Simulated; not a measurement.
## LaSb (Fm-3m) (64 atoms): cheaper and dearer calculations compared

Aim: see how far forces, energy, pressure and gap of LaSb (Fm-3m) (64 atoms) move when the settings change, and what each change costs. A setting counts as converged where the r.m.s. difference of forces stays under 1 % of the r.m.s. force.

Main program and level: unnamed code; Kohn-Sham DFT, PBE, PAW (set soft_2), plane waves.

## (1) The starting structure

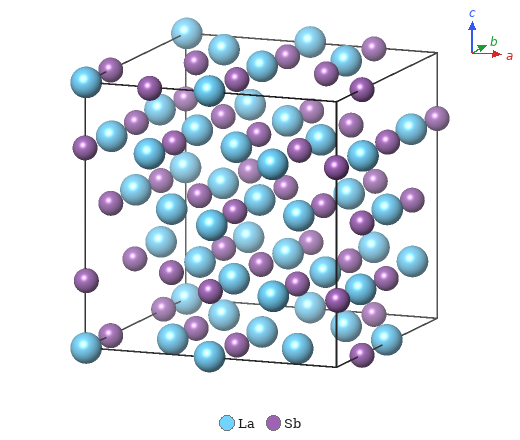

The cell as given, slightly off an axis (lanthanum blue, antimony purple). Some periodic images of atoms are drawn too.

The cell holds 64 atoms: 32 La and 32 Sb. Cell: a = 12.980 Å, b = 12.980 Å, c = 12.980 Å, α = 90.0°, β = 90.0°, γ = 90.0°. It derives from LaSb (Fm-3m), repeated 2×2×2. LaSb, space group Fm-3m, structure from the Crystallography Open Database, 2 x 2 x 2 conventional cells; every coordinate displaced by a Gaussian of 0.06 Å.

What the set-up can't give: Only the Γ point is sampled in the main run, in a cell whose shortest periodic width is 13 Å. Spin–orbit coupling is left out, which matters for the levels of the heavy elements.

## (2) Plane-wave single point

This run is the reference for what follows, at a cutoff of 420 eV.

File input.yaml:

```yaml
crystal:
  lattice:
    - [12.98, 0.0, 0.0]
    - [0.0, 12.98, 0.0]
    - [0.0, 0.0, 12.98]
  atoms:
    - { symbol: La, position: [0.00375, 0.00052, 0.99906] }
    - { symbol: La, position: [0.99654, 0.24723, 0.24741] }
    - { symbol: La, position: [0.25194, 0.99334, 0.25085] }
    - { symbol: La, position: [0.2481, 0.2507, 0.00338] }
    - { symbol: Sb, position: [0.2551, 0.00399, 0.99467] }
    - { symbol: Sb, position: [0.00041, 0.2526, 0.99874] }
    - { symbol: Sb, position: [0.00287, 0.00426, 0.25157] }
    - { symbol: Sb, position: [0.24477, 0.24566, 0.25537] }
    - { symbol: La, position: [0.00327, 0.98815, 0.49645] }
    - { symbol: La, position: [0.00136, 0.25957, 0.74808] }
    - { symbol: La, position: [0.2561, 0.99948, 0.74976] }
    - { symbol: La, position: [0.24671, 0.24337, 0.49517] }
    - { symbol: Sb, position: [0.25772, 0.99662, 0.50017] }
    - { symbol: Sb, position: [0.00201, 0.24936, 0.49777] }
    - { symbol: Sb, position: [0.99968, 0.99982, 0.75216] }
    - { symbol: Sb, position: [0.25389, 0.2507, 0.74383] }
    - { symbol: La, position: [0.99627, 0.50814, 0.00948] }
    - { symbol: La, position: [0.0002, 0.75359, 0.25946] }
    - { symbol: La, position: [0.25691, 0.49902, 0.24948] }
    - { symbol: La, position: [0.25213, 0.74932, 0.00274] }
    - { symbol: Sb, position: [0.24288, 0.49618, 0.99906] }
    - { symbol: Sb, position: [0.01201, 0.74897, 0.00747] }
    - { symbol: Sb, position: [0.99804, 0.49842, 0.24238] }
    - { symbol: Sb, position: [0.25315, 0.74406, 0.25513] }
    - { symbol: La, position: [0.00068, 0.50169, 0.50185] }
    - { symbol: La, position: [0.99849, 0.74662, 0.7587] }
    - { symbol: La, position: [0.24714, 0.49652, 0.74554] }
    - { symbol: La, position: [0.24615, 0.756, 0.49729] }
    - { symbol: Sb, position: [0.25605, 0.49638, 0.49952] }
    - { symbol: Sb, position: [0.00199, 0.74713, 0.49164] }
    - { symbol: Sb, position: [0.00177, 0.50362, 0.75511] }
    - { symbol: Sb, position: [0.24956, 0.74787, 0.75076] }
    - { symbol: La, position: [0.49357, 0.00299, 0.00234] }
    - { symbol: La, position: [0.49382, 0.24619, 0.25072] }
    - { symbol: La, position: [0.74876, 0.99899, 0.24886] }
    - { symbol: La, position: [0.74726, 0.24485, 0.00669] }
    - { symbol: Sb, position: [0.75071, 0.99421, 0.99722] }
    - { symbol: Sb, position: [0.50424, 0.24804, 0.00122] }
    - { symbol: Sb, position: [0.49839, 0.99886, 0.24863] }
    - { symbol: Sb, position: [0.74003, 0.26057, 0.24647] }
    - { symbol: La, position: [0.50089, 0.00726, 0.49622] }
    - { symbol: La, position: [0.5006, 0.25266, 0.74524] }
    - { symbol: La, position: [0.74396, 0.00545, 0.74424] }
    - { symbol: La, position: [0.74791, 0.25553, 0.50488] }
    - { symbol: Sb, position: [0.7559, 0.99422, 0.49893] }
    - { symbol: Sb, position: [0.49602, 0.24838, 0.50334] }
    - { symbol: Sb, position: [0.50319, 0.99383, 0.74513] }
    - { symbol: Sb, position: [0.75336, 0.24791, 0.75312] }
    - { symbol: La, position: [0.50158, 0.5051, 0.00307] }
    - { symbol: La, position: [0.50524, 0.75336, 0.25255] }
    - { symbol: La, position: [0.75537, 0.50001, 0.24801] }
    - { symbol: La, position: [0.74155, 0.74064, 0.99818] }
    - { symbol: Sb, position: [0.7579, 0.50348, 0.9943] }
    - { symbol: Sb, position: [0.50539, 0.74805, 0.99486] }
    - { symbol: Sb, position: [0.49624, 0.50859, 0.25635] }
    - { symbol: Sb, position: [0.75415, 0.74528, 0.2456] }
    - { symbol: La, position: [0.49498, 0.49764, 0.50079] }
    - { symbol: La, position: [0.50616, 0.74626, 0.75351] }
    - { symbol: La, position: [0.73809, 0.50085, 0.74457] }
    - { symbol: La, position: [0.74939, 0.75086, 0.49625] }
    - { symbol: Sb, position: [0.74883, 0.49794, 0.4981] }
    - { symbol: Sb, position: [0.49966, 0.74514, 0.5022] }
    - { symbol: Sb, position: [0.48837, 0.50515, 0.74602] }
    - { symbol: Sb, position: [0.75735, 0.7507, 0.75527] }
kpoints:
  mp_grid: { grid: [1, 1, 1] }
hamiltonian:
  xc: pbe
scf:
  occupations: { method: fermi_dirac, width: 0.05 }
output:
  forces: true
  stress: true
  populations: true
  dos:
    method: { smearing: { sigma: 0.1 } }
    de: 0.1
    projected: { site_lists: { La: [La], Sb: [Sb] } }
  eigenvalues: true
  write_density: true
  write_potential: true
  volumetric_format: npy
  elf: true
```

On the command line:

```bash
$ dft run input.yaml --threads 8 --pin off --max-ram 15872MiB --backend cpu --events-out ev --progress --plain --runs-dir out
```

Numbers of over 12 decimals in the logs are rounded to 6 here.

Log:

```text
La: projections on atomic orbitals take those of the free atom [Kr 4d10] 4f0 5s2 5p6 5d1 6s2, of charge +0.00 (hamiltonian.pseudopotentials.projection_atoms); the dataset's partial waves leave at most 1.9e-5 of an orbital's norm unspanned inside its sphere
Engine: dft, aarch64-unknown-linux-gnu
Pseudopotentials: kind: paw
Pseudopotential: La, paw, valence charge 11, recommended cutoff 420 eV (normal), La.paw
Pseudopotential: Sb, paw, valence charge 15, recommended cutoff 420 eV (normal), Sb.paw
[... 5 lines on functional and potentials left out ...]
Crystal: 64 atoms, lattice volume = 2186.876 Å³
Basis set: ecut = 420 eV, 42931 PW (Γ), exchange–correlation on 180×180×180 points (8 copies of the dense FFT grid, shifted against one another)
Bands: 500, of which v1, the nominal top of the filled ones, is band 416 counted from 1 (415 counted from 0)
Symmetry: 1 space group operations
Space group: P1 (ITA 1), of the structure as read, at distance tolerance 1.3e-4 Å
k-points: 1
[... 5 lines on functional and potentials left out ...]
Initial density: superposition of atomic densities (neutral atoms: chi_scale 0, normalization atom), corrected by the library's trained network
Initial wavefunctions: pseudopotential atomic-orbital guess
Functional: x = pbe(κ = 0.804, μ = 0.219515), c = pbe(β = 0.066725)
SCF iter   1: F=—  HF=-407579.591463 eV  |F-HF|=—  |Δ(HF+E_count)|=         —  Δρ=2.99e-3  dr2=2.99e-1  ethr=1.77e-3  ⟨swp⟩=12.0  Hψ=2916  notcnv=0
preconditioner: auto → Resta (q_TF=auto, 2.322 Å⁻¹)  ε∞=3.6  [insulator: Δε(μ)=0.303 eV  Ē_g=10.460 eV  σ=0.050 eV  W_gap=0.91  n_scr=460 (ndim 8)  ℏωp=16.8 eV  f_vac=0.000  D(μ)=9.07/eV (n_scr^D=26)  ε∞_Penn≈3.6]
SCF iter   2: F=—  HF=-407579.578748 eV  |F-HF|=—  |Δ(HF+E_count)|=   1.27e-2  Δρ=1.80e-3  dr2=9.52e-2  ethr=3.60e-5  ⟨swp⟩=5.0  Hψ=1085  notcnv=0  defer=32
SCF iter   3: F=—  HF=-407579.576052 eV  |F-HF|=—  |Δ(HF+E_count)|=   2.70e-3  Δρ=7.58e-4  dr2=4.39e-2  ethr=1.14e-5  ⟨swp⟩=4.0  Hψ=618  notcnv=0  defer=32
SCF iter   4: F=—  HF=-407579.574152 eV  |F-HF|=—  |Δ(HF+E_count)|=   1.90e-3  Δρ=1.45e-4  dr2=2.00e-3  ethr=5.27e-6  ⟨swp⟩=3.0  Hψ=600  notcnv=0  defer=32
SCF iter   5: F=—  HF=-407579.574372 eV  |F-HF|=—  |Δ(HF+E_count)|=   2.20e-4  Δρ=7.97e-5  dr2=7.83e-4  ethr=2.40e-7  ⟨swp⟩=2.0  Hψ=693  notcnv=0  defer=32
SCF iter   6: F=—  HF=-407579.574206 eV  |F-HF|=—  |Δ(HF+E_count)|=   1.66e-4  Δρ=3.67e-5  dr2=9.44e-5  ethr=9.41e-8  ⟨swp⟩=2.0  Hψ=884  notcnv=0  defer=32
SCF iter   7: F=—  HF=-407579.574762 eV  |F-HF|=—  |Δ(HF+E_count)|=   5.56e-4  Δρ=1.43e-5  dr2=3.12e-5  ethr=1.14e-8  ⟨swp⟩=2.0  Hψ=596  notcnv=0  defer=32
SCF iter   8: F=—  HF=-407579.574761 eV  |F-HF|=—  |Δ(HF+E_count)|=   8.03e-7  Δρ=5.73e-6  dr2=1.53e-6  ethr=3.75e-9  ⟨swp⟩=2.0  Hψ=561  notcnv=0  defer=32
SCF iter   9: F=—  HF=-407579.574761 eV  |F-HF|=—  |Δ(HF+E_count)|=   3.61e-9  Δρ=2.33e-6  dr2=2.50e-7  ethr=1.84e-10  ⟨swp⟩=2.0  Hψ=854  notcnv=0  defer=32
SCF iter  10: F=—  HF=-407579.574761 eV  |F-HF|=—  |Δ(HF+E_count)|=   6.25e-8  Δρ=1.00e-6  dr2=3.56e-7  ethr=1.20e-11  ⟨swp⟩=33.0  Hψ=4856  notcnv=0
SCF iter  11: F=-407579.574761 eV  HF=-407579.574761 eV  |F-HF|=5.36e-9  |Δ(HF+E_count)|=   1.64e-8  Δρ=3.13e-7  dr2=8.02e-9  ethr=1.20e-11  ⟨swp⟩=7.0  Hψ=2972  notcnv=0
SCF 1 converged in 11 iterations: F = -407579.574761 eV  dr2 = 8.02e-9
  greatest PAW one-centre occupation: 0.995 electrons in one spin orbital (limit 2), on the Sb atom at site 29 (counted from 0), in its partial waves of l = 2
SCF converged after 11 iterations
Free energy (F): -407579.574761 eV
Harris-Foulkes:  -407579.574761 eV  (|F-HF|=5.36e-9)
Internal energy: -407579.462223 eV  (E = F + TS)
E sigma→0 (E₀):  -407579.518492 eV
Entropy (-TS):   -0.112538 eV (-1.758 meV/atom)
Fermi energy:    9.657036 eV
--- Per-component energies (eV) ---
  E_band       = -6837.953979
  E_kinetic    = 12778.712424
  E_local      = -66215.154110  (includes V_loc(G=0)·N_el)
  E_nonlocal   = 14710.521700
  E_hartree    = 28834.628571
  E_xc         = -8887.928000
  E_vxc        = -7803.185549  (∫ρ·V_xc dr)
  E_paw        = -319809.319745  (= ΣΔE_a)
  E_vpaw       = -17978.100836  (= ΣTr[D̂ρ^β])
  E_aug_tail   = -0.000054  (compensation charges beyond the density's cutoff)
  E_ewald      = -68990.923008
  E_smearing   = -0.112538  (= −TS)
  E_closure    = 0.000000  (closes the sum)
  Σ components = -407579.574761   (vs F -407579.574761, Δ=0.00e0)
--- Forces (eV/Å), atoms counted from 1 ---
  atom   1  La    -0.29569805    -0.00160425     0.17776188
  atom   2  La    -0.10610968     0.22295881     0.25100229
  atom   3  La     0.01184305     0.10385726    -0.25762862
  atom   4  La     0.06077841     0.02947293    -0.19860666
  atom   5  Sb    -0.40021428    -0.25391481     0.33790894
  atom   6  Sb     0.11296991    -0.06739472    -0.09337294
  atom   7  Sb    -0.26701946    -0.19185838    -0.31287082
  atom   8  Sb     0.04405484     0.12669895    -0.45319759
  atom   9  La    -0.08036413     0.90174322     0.50549069
  atom  10  La     0.02119378    -0.57838576     0.09481229
  atom  11  La    -0.31668802    -0.04362684    -0.19456776
  atom  12  La    -0.07879704     0.33467495     0.32323041
  atom  13  Sb    -0.20194093     0.15130710     0.06003592
  atom  14  Sb    -0.18162058    -0.16769756    -0.03960285
[...]
atom  63  Sb     0.29885407    -0.36666077     0.35294279
  atom  64  Sb    -0.26823233     0.07927387    -0.46732720
  max |Σ_I F_I| component: 1.07e-5 eV/Å
--- Stress (GPa, compression-positive) ---
        2.095651       0.035015       0.004458
        0.035015       2.016341      -0.005640
        0.004458      -0.005640       2.041468
  P = ⅓ Tr σ = 2.0512 GPa (20.512 kbar)
--- Band table (eV) ---
  k-point 0: bands = ["-22.9989", "-22.9582", "-22.9571", "-22.9537", [... 484 levels ...], "11.7041", "11.7085", "11.7122", "11.7129", "11.7170", "11.7188", "11.7218", "11.7250", "11.7302", "11.7329", "11.7355", "11.7398"]
--- Löwdin populations: 64 sites ---
  site symbol       q [e]
     0     La     10.6878
     1     La     10.7156
     2     La     10.6967
[...]
63     Sb     15.2578
  spilling = 0.001215 (of n_electrons = 832.000000)
```

Wall time 33 s (8 threads of Arm Neoverse V2, shared host); peak memory 3.4 GiB.

The column dr2 measures how far the density is from self-consistency, as an energy; F and HF (Harris–Foulkes) agree once it is small.

Read from the output:

```yaml
free_energy: -407579.5748 eV
free_energy_per_atom: -6368.4309 eV/atom
scf_cycles: 11
pressure: 2.051 GPa
r_m_s_force_component: 0.3295 eV/Å
longest_force: 1.157 eV/Å
fermi_energy: 9.657 eV
spacing_of_highest_filled_and_lowest_empty_level: 0.3033 eV
levels_partly_filled_by_over_2_per_cent: 5
spilling_of_the_projection: 0.001215
```

The r.m.s. force component of 0.33 eV/Å and the pressure of 2.1 GPa set the scale for the differences below.

## (3) Support functions high

The cell is solved in localised support functions.

This step: Kohn-Sham DFT, PBE, PAW (set soft_2), localised support functions (high).

input.yaml, the sections that differ from step 2:

```yaml
scf:
  occupations: { method: fermi_dirac, width: 0.05 }
  eigensolver: { kind: { support_functions: { accuracy: high } } }
  max_iter: 150
output:
  forces: true
  stress: true
  populations: true
  dos:
    method: { smearing: { sigma: 0.08 } }
    de: 0.1
    projected: { site_lists: { La: [La], Sb: [Sb] } }
# crystal, kpoints, hamiltonian: as in step 2
```

Log:

```text
Warning: scf.eigensolver.kind.support_functions: disabling space-group detection — the functions' gradient is summed over unrotated k-points, so no spatial operation reduces the k-mesh or symmetrises the density; time reversal is kept, so that k and −k are solved as one point where they differ and the mesh holds both, and exact exchange and, on two spinor components, a DFT+U term hold to it where the run has them: [...]
settings of this run that can trade accuracy for cost: scf.eigensolver.kind.support_functions [...]
[...]
Crystal: 64 atoms, lattice volume = 2186.876 Å³
Basis set: ecut = 420 eV, 42931 PW (Γ), exchange–correlation on 192×192×192 points (8 copies of the dense FFT grid, shifted against one another)
Bands: 500, of which v1, the nominal top of the filled ones, is band 416 counted from 1 (415 counted from 0)
Symmetry: 1 space group operations
k-points: 1
[...]
SCF iter   1: F=—  HF=-407574.118199 eV  |F-HF|=—  |Δ(HF+E_count)|=         —  Δρ=2.74e-2  dr2=3.58e1  ethr=1.00e-1
[...]
SCF iter  15: F=—  HF=-407579.638170 eV  |F-HF|=—  |Δ(HF+E_count)|=   6.48e-5  Δρ=3.92e-7  dr2=7.45e-9  ethr=6.66e-12  κ⁻¹=5.4e-6(r=7)
SCF iter  16: F=-407579.638214 eV  HF=-407579.638214 eV  |F-HF|=4.07e-10  |Δ(HF+E_count)|=   4.31e-5  Δρ=3.14e-7  dr2=3.89e-9  ethr=1.00e-12
SCF 1 converged in 16 iterations: F = -407579.638548 eV  dr2 = 3.89e-9
[...]
output.dos: on the support functions the solved levels are converged up to 1.771 eV from the Fermi level, so that the curves end at 1.244 eV, below the run's highest bands: a larger scf.n_extra_bands or scf.max_iter (beside forces or a stress its default or more) can extend them
SCF converged after 16 iterations
Stability not checked: this state was not tested for a lower state beside it, because the mixer in use, unlike msr1, does not test its closes by its own steps (another_mixer; see scf.mixing.algorithm and scf.lower_state_search)
Free energy (F): -407579.638548 eV
[...]
Internal energy: -407579.525985 eV  (E = F + TS)
E sigma→0 (E₀):  -407579.582267 eV
Entropy (-TS):   -0.112563 eV (-1.759 meV/atom)
Fermi energy:    9.657025 eV
[...]
Σ components = -407579.638548   (vs F -407579.638548, Δ=0.00e0)
--- Forces (eV/Å), atoms counted from 1 ---
  atom   1  La    -0.29572915    -0.00162292     0.17776186
  atom   2  La    -0.10607073     0.22293804     0.25102054
  atom   3  La     0.01182948     0.10386933    -0.25763434
  atom   4  La     0.06077851     0.02946598    -0.19863726
[...]
atom  64  Sb    -0.26822087     0.07926782    -0.46730893
  max |Σ_I F_I| component: 4.20e-4 eV/Å
--- Stress (GPa, compression-positive) ---
        2.096399       0.035024       0.004454
        0.035024       2.017123      -0.005641
        0.004454      -0.005641       2.042203
  P = ⅓ Tr σ = 2.0519 GPa (20.519 kbar)
--- Band table (eV) ---
[...]
guard bands above this table: 73 of the run's 500 bands (output.publish_guard_bands: true publishes all)
--- Löwdin populations: 64 sites ---
  site symbol       q [e]
     0     La     10.6879
     1     La     10.7157
     2     La     10.6967
[...]
63     Sb     15.2577
  spilling = 0.001217 (of n_electrons = 832.000000)
[...]
```

Elapsed: 7.4 min, on 8 threads; peak memory 12 GiB.

The program notes that the band table was not solved further than the SCF left it and it switched symmetry off.

Keys that differ from the reference: support_functions.accuracy = "high" and scf.max_iter = 150.

Forces differ from the reference by 0.036 meV/Å r.m.s., 0.011 % of their size, well within a tolerance of 1 %; the energy by -1.00 meV/atom. It took 7.4 min and 16 cycles; the reference's time can't be set against it, since the two runs asked for unlike analyses.

## (4) Cutoff 350 eV

A lower cutoff means fewer plane waves; the question is what that does to the forces. It goes from 420 to 350 eV.

This step: Kohn-Sham DFT, PBE, PAW (set soft_2), plane waves.

input.yaml, the sections that differ from step 3:

```yaml
scf:
  occupations: { method: fermi_dirac, width: 0.05 }
output:
  forces: true
  stress: true
  populations: true
  dos:
    method: { smearing: { sigma: 0.08 } }
    de: 0.1
    projected: { site_lists: { La: [La], Sb: [Sb] } }
  eigenvalues: true
basis:
  ecutwfc: "350 eV"
# crystal, kpoints, hamiltonian: as in step 3
```

Log:

```text
Warning: basis.ecutwfc = 350 eV is below the records' recommended 420 eV, and the density's cutoff is lower with it unless basis.ecutrho_ratio is high enough to keep the records' density cutoff: compare with a run at a higher cutoff
[...]
Crystal: 64 atoms, lattice volume = 2186.876 Å³
Basis set: ecut = 350 eV, 32531 PW (Γ), exchange–correlation on 160×160×160 points (8 copies of the dense FFT grid, shifted against one another)
Bands: 500, of which v1, the nominal top of the filled ones, is band 416 counted from 1 (415 counted from 0)
Symmetry: 1 space group operations
[...]
k-points: 1
[...]
SCF iter   1: F=—  HF=-407579.345015 eV  |F-HF|=—  |Δ(HF+E_count)|=         —  Δρ=2.99e-3  dr2=3.00e-1  ethr=1.77e-3  ⟨swp⟩=12.0  Hψ=2299  notcnv=0  defer=1
[...]
SCF iter  10: F=—  HF=-407579.331547 eV  |F-HF|=—  |Δ(HF+E_count)|=   6.47e-8  Δρ=1.01e-6  dr2=3.68e-7  ethr=1.20e-11  ⟨swp⟩=26.0  Hψ=3137  notcnv=0
SCF iter  11: F=-407579.331547 eV  HF=-407579.331547 eV  |F-HF|=4.95e-9  |Δ(HF+E_count)|=   1.80e-8  Δρ=3.13e-7  dr2=7.72e-9  ethr=1.20e-11  ⟨swp⟩=3.0  Hψ=1292  notcnv=0
SCF 1 converged in 11 iterations: F = -407579.331547 eV  dr2 = 7.72e-9
[...]
SCF converged after 11 iterations
Free energy (F): -407579.331547 eV
[...]
Internal energy: -407579.219203 eV  (E = F + TS)
E sigma→0 (E₀):  -407579.275375 eV
Entropy (-TS):   -0.112344 eV (-1.755 meV/atom)
Fermi energy:    9.657457 eV
[...]
Σ components = -407579.331547   (vs F -407579.331547, Δ=0.00e0)
--- Forces (eV/Å), atoms counted from 1 ---
  atom   1  La    -0.29547950    -0.00146239     0.17785276
  atom   2  La    -0.10635483     0.22283243     0.25049816
  atom   3  La     0.01205453     0.10337177    -0.25740539
  atom   4  La     0.06051503     0.02928885    -0.19811841
[...]
atom  64  Sb    -0.26776454     0.07937494    -0.46658867
  max |Σ_I F_I| component: 7.93e-6 eV/Å
--- Stress (GPa, compression-positive) ---
        2.089690       0.034914       0.004526
        0.034914       2.010058      -0.005646
        0.004526      -0.005646       2.035342
  P = ⅓ Tr σ = 2.0450 GPa (20.450 kbar)
--- Band table (eV) ---
[...]
--- Löwdin populations: 64 sites ---
  site symbol       q [e]
     0     La     10.6880
     1     La     10.7159
     2     La     10.6969
[...]
63     Sb     15.2575
  spilling = 0.001212 (of n_electrons = 832.000000)
```

Run time: 23 s. Hardware: 8 threads; peak memory 2.7 GiB.

The program notes that the cutoff lies under the one recommended for these potentials.

Forces differ from the reference by 0.43 meV/Å r.m.s., 0.13 % of their size, well within a tolerance of 1 %; the energy by +3.8 meV/atom.

[end of part 1 of 3]

[Logs are printed without paths, hosts, clocks, repeated set-up lines and the standing remarks that a program may print on its own settings, such as how far it seeks lower states.]

[Hosts, paths, dates, database ids (printed as entryN), source tags and the programs' standing remarks are cut or masked in the printed files.]
